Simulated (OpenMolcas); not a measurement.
## Run report: Ce³⁺, multiconfigurational calculation

System: Ce³⁺, among 6 point charges of −2 e at 2.75 Å, octahedron (Oh), whose field is part of the energies.
Method: state-averaged CASSCF, active space 1 electron in the shell 4f, basis ANO-RCC-VDZP, DKH2 scalar Hamiltonian, spin-orbit coupling by RASSI with atomic mean-field integrals (OpenMolcas).

The input:
```
&GATEWAY
Coord
1

Ce 0.0 0.0 0.0
Basis=ANO-RCC-VDZP
Group=XYZ
NoMove
AngMom=0.0 0.0 0.0
AMFI
XField
3 Angstrom 0
2.750000 0.000000 0.000000 -2.000000
0.000000 2.750000 0.000000 -2.000000
0.000000 0.000000 2.750000 -2.000000
&SEWARD
&RASSCF
FileOrb=start.orb
Symmetry=2
Spin=2
nActEl=1 0 0
Inactive=15 12
Ras2=0 7
CIRoot=7 7 1
SDav=7
CIMx=300
Iter=120 100
PrWF=0.3
OrbListing=Nothing
MaxOrb=0
>>> COPY $Project.JobIph JOB001
&RASSI
NrOfJobIphs=1 7
1 2 3 4 5 6 7
IphNames
JOB001
EJob
SpinOrbit
DIPRint=1.0
SOCoupling=1000.0
Subsets=2
Property=9
'ANGMOM' 1 'ANGMOM' 2 'ANGMOM' 3 'MLTPL  1' 1 'MLTPL  1' 2 'MLTPL  1' 3
'AMFI' 1 'AMFI' 2 'AMFI' 3
SOProperty=3
'ANGMOM' 1 'ANGMOM' 2 'ANGMOM' 3
```

The file start.orb holds starting orbitals from an earlier step. A driver script formed the levels outside the program, from RASSI's spin-orbit matrix and the active-space energies, averaged over the components of each term or state.

Hardware: 1 thread of Arm Neoverse V2, 24 GiB of memory available, shared host.

Run as:
```bash
OMP_NUM_THREADS=1 MOLCAS_MEM=2252 MOLCAS_PROJECT=a pymolcas a.inp > a.log  # once for each step of the input, in one work folder
```

Output (extracts):
```
--- SEWARD ---
Basis set label: CE.ANO-RCC...7S6P4D2F1G.

      Electronic valence basis set:
      ------------------
      Associated Effective Charge  58.000000 au
      Associated Actual Charge     58.000000 au
      Nuclear Model: Point charge

      Shell  nPrim  nBasis  Cartesian Spherical Contaminant
         s      25       7        X
         p      22       6        X
         d      15       4                 X
         f      11       2                 X
         g       4       1                 X
                  Relativistic Douglas-Kroll-Hess integrals:
                    - DKH order of Hamiltonian: 2
                    - DKH order of Properties : 0
                  Atomic mean-field integrals
--- RASSCF ---
Wave function specifications:
      -----------------------------

      Number of closed shell electrons          54
      Number of electrons in active shells       1
      Max number of holes in RAS1 space          0
      Max nr of electrons in RAS3 space          0
      Number of inactive orbitals               27
      Number of active orbitals                  7
      Number of secondary orbitals              34
      Spin quantum number                      0.5
      State symmetry                             2
Orbital specifications:
      -----------------------

      Symmetry species                           1   2
                                                ag  au
      Frozen orbitals                            0   0
      Inactive orbitals                         15  12
      Active orbitals                            0   7
      RAS1 orbitals                              0   0
      RAS2 orbitals                              0   7
      RAS3 orbitals                              0   0
      Secondary orbitals                        21  13
      Deleted orbitals                           0   0
      Number of basis functions                 36  32
      Number of CSFs                             7
      Number of root(s) required                 7
      Iter CI   SX   CI       RASSCF       Energy    max ROT     max BLB   max BLB  Level Ln srch  Step   QN
          iter iter root      energy       change     param      element    value   shift minimum  type update
 Nr of preliminary CI iterations:   1
      Total energies have been shifted. Add                -8000.00 au
        1   1    7    0  -858.95536673    0.00E+00  -6.55E-02   11  24 2 -9.36E-02*  0.48   0.00    SX    NO
        2   1    7    0  -858.97614840   -2.08E-02* -6.39E-03   10  23 1  2.60E-02*  0.58   0.00    SX    NO
        3   1    7    0  -858.97732701   -1.18E-03*  2.59E-03   12  22 2  9.74E-03*  0.57   0.00    SX    NO
        4   1    6    0  -858.97746257   -1.36E-04*  1.00E-03   12  22 2  3.71E-03*  0.57   0.00    SX    NO
        5   1    5    0  -858.97748515   -2.26E-05*  7.60E-04   12  22 2  1.57E-03*  0.57   1.76    LS   YES
        6   1    5    0  -858.97749032   -5.16E-06*  1.46E-04   14  27 1 -5.33E-04*  0.58   1.00    QN   YES
        7   1    5    0  -858.97749087   -5.56E-07* -1.40E-04   12  16 2  2.64E-04*  0.58   1.49    QN   YES
        8   1    4    0  -858.97749103   -1.58E-07*  2.87E-05   10  23 1  5.96E-05   0.58   1.14    QN   YES
        9   1    4    0  -858.97749104   -9.73E-09  -7.32E-06   10  23 1  1.94E-05   0.58   1.34    QN   YES
      Convergence after  9 iterations
       10   1    4    0  -858.97749104   -1.27E-09  -7.32E-06   12  29 2  4.81E-06   0.58   1.34    QN   YES
      Natural orbitals and occupation numbers for root  1
      sym 2:  -0.000000   1.000000   0.000000  -0.000000  -0.000000  -0.000000   0.000000
      Natural orbitals and occupation numbers for root  2
      sym 2:  -0.000000  -0.000000   0.000000   0.000000   0.000000   1.000000   0.000000
      Natural orbitals and occupation numbers for root  3
      sym 2:  -0.000000   0.000000   1.000000   0.000000  -0.000000   0.000000  -0.000000
::    RASSCF root number  1 Total energy:  -8858.97999487
::    RASSCF root number  2 Total energy:  -8858.97806187
::    RASSCF root number  3 Total energy:  -8858.97806187
::    RASSCF root number  4 Total energy:  -8858.97806187
::    RASSCF root number  5 Total energy:  -8858.97608561
::    RASSCF root number  6 Total energy:  -8858.97608561
::    RASSCF root number  7 Total energy:  -8858.97608561
--- RASSI ---
SPIN-FREE ENERGIES:
  (Shifted by EMIN (a.u.) =      -8858.9799948702)

 SF State       Relative EMIN(au)   Rel lowest level(eV)    D:o, cm**(-1)      L_eff

     1             0.0000000000        0.0000000000              0.0000         3.0
     2             0.0019329995        0.0525995968            424.2444         3.0
     3             0.0019329995        0.0525995968            424.2444         3.0
     4             0.0019329995        0.0525995968            424.2444         3.0
     5             0.0039092637        0.1063764858            857.9842         3.0
     6             0.0039092637        0.1063764858            857.9842         3.0
     7             0.0039092637        0.1063764858            857.9842         3.0
     Dipole printing threshold changed to   1.00000000E+00
Eigenvalues of complex Hamiltonian:
   -----------------------------------
  (Shifted by EMIN (a.u.) =      -8858.9799948702)

 SO State       Relative EMIN(au)   Rel lowest level(eV)    D:o, cm**(-1)     J-value

     1            -0.0052648486        0.0000000000              0.0000         2.0
     2            -0.0052648486        0.0000000000              0.0000         2.0
     3            -0.0032081694        0.0559650925            451.3889         1.4
     4            -0.0032081693        0.0559650942            451.3889         2.5
     5            -0.0032081693        0.0559650942            451.3889         2.5
     6            -0.0032081694        0.0559650925            451.3889         1.4
     7             0.0056222720        0.2962536443           2389.4468         2.8
     8             0.0056222720        0.2962536443           2389.4468         2.8
     9             0.0074641622        0.3463740282           2793.6949         2.5
    10             0.0074641622        0.3463740282           2793.6949         2.5
    11             0.0074641622        0.3463740300           2793.6950         3.1
    12             0.0074641622        0.3463740300           2793.6950         3.1
    13             0.0086573806        0.3788431560           3055.5761         2.8
    14             0.0086573806        0.3788431560           3055.5761         2.8
Weights of the five most important spin-orbit-free states for each spin-orbit state.

 SO State  Total energy (au)           Spin-free states, spin, and weights
 -------------------------------------------------------------------------------------------------------
    1        -0.005265       1 0.5  0.5164    3 0.5  0.1612    2 0.5  0.1612    4 0.5  0.1612    6 0.5  0.0000
    2        -0.005265       1 0.5  0.5164    3 0.5  0.1612    2 0.5  0.1612    4 0.5  0.1612    6 0.5  0.0000
    3        -0.003208       5 0.5  0.2927    6 0.5  0.2620    4 0.5  0.2543    2 0.5  0.1022    3 0.5  0.0879
    4        -0.003208       7 0.5  0.3695    3 0.5  0.2084    2 0.5  0.1940    6 0.5  0.1084    5 0.5  0.0777
    5        -0.003208       7 0.5  0.3695    3 0.5  0.2084    2 0.5  0.1941    6 0.5  0.1084    5 0.5  0.0777
    6        -0.003208       5 0.5  0.2927    6 0.5  0.2620    4 0.5  0.2542    2 0.5  0.1023    3 0.5  0.0879
    7         0.005622       1 0.5  0.4836    4 0.5  0.1721    2 0.5  0.1721    3 0.5  0.1721    6 0.5  0.0000
    8         0.005622       1 0.5  0.4836    4 0.5  0.1721    2 0.5  0.1721    3 0.5  0.1721    6 0.5  0.0000
    9         0.007464       7 0.5  0.2956    3 0.5  0.2605    2 0.5  0.2425    6 0.5  0.0867    5 0.5  0.0622
   10         0.007464       7 0.5  0.2956    3 0.5  0.2605    2 0.5  0.2425    6 0.5  0.0867    5 0.5  0.0622
   11         0.007464       4 0.5  0.3178    5 0.5  0.2341    6 0.5  0.2096    2 0.5  0.1278    3 0.5  0.1099
   12         0.007464       4 0.5  0.3178    5 0.5  0.2341    6 0.5  0.2096    2 0.5  0.1278    3 0.5  0.1099
```

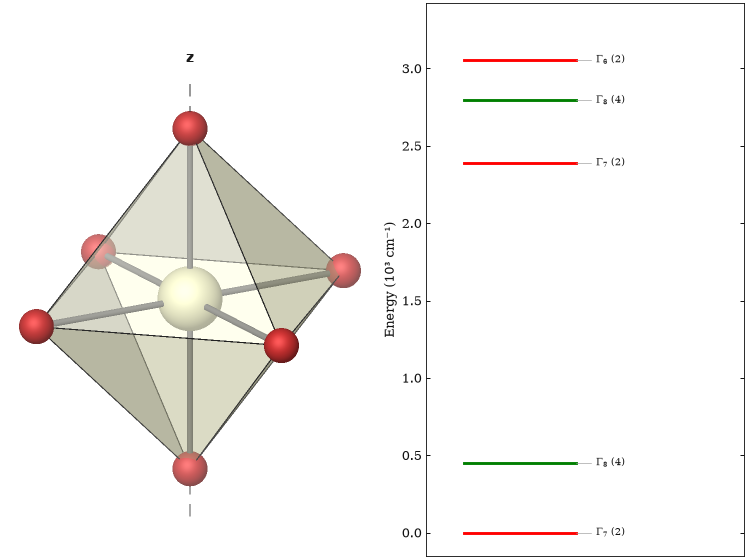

Fig. 1: Ce³⁺ (4f) among 6 point charges of −2 e at 2.75 Å, arranged as: octahedron (Oh), with its levels. Labels give the representation in O, Td, D4 or D3 as the site allows (double group for half-integer spin) where it could be assigned and, in brackets, the degeneracy; spin-free states, where drawn, share the zero of the spin-orbit levels. The ground level is Γ₇, a Kramers doublet, 100 % from states of spin multiplicity 2, effective J = 2.51, with |mJ| = 3/2 the largest share (83 %). Its principal g values are 1.27, 1.27 and 1.27, isotropic. The next level lies at 451 cm⁻¹ (Γ₈). The lowest J multiplet spreads over 451 cm⁻¹.

Results in brief:

- outcome: converged
- energy of the lowest spin-free term: −8858.97999 hartree
- energy of the lowest spin-orbit level: −8858.98526 hartree
- largest spread among components of a term: 0.0 cm⁻¹
- wall time: 1.9 s

Remarks:

Limits: point charges have no covalency.
